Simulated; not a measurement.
# NbAs: projected density of states

NbAs in the tetragonal space group I4₁md, a = 3.452 Å and c = 11.680 Å. An r²SCAN calculation by the program (a plane-wave cutoff of 500 eV and 14 × 14 × 14 k-points); the density of states was taken on 24 × 24 × 24 k-points. Zero is the Fermi level.

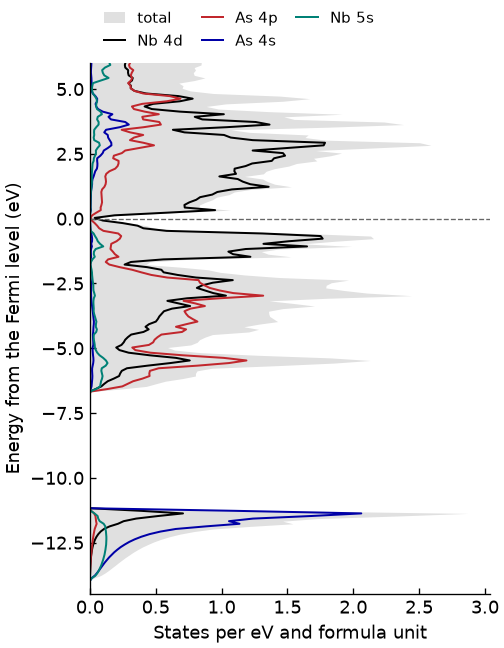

At the Fermi level the density of states is 0.060 states per eV and formula unit, mostly Nb 4d (88 %). That is read off the smoothed curve; the run's unsmoothed value, 0.051, hangs more on the mesh. So few states mark a semimetal, or a semiconductor whose gap r²SCAN closes. From the Fermi level filled states run without a break down to −6.7 eV; the lowest 1 eV of this range is a mix of As 4p (57 %), Nb 4d (27 %) and Nb 5s (12 %).

The run (SCF, bands and DOS, r2SCAN, NbAs, 4 atoms, k-mesh 14×14×14, cutoff 500 eV, dense mesh 24×24×24) took 2.7 min on 2 threads of Intel Xeon Platinum 8488C (Sapphire Rapids), shared host.
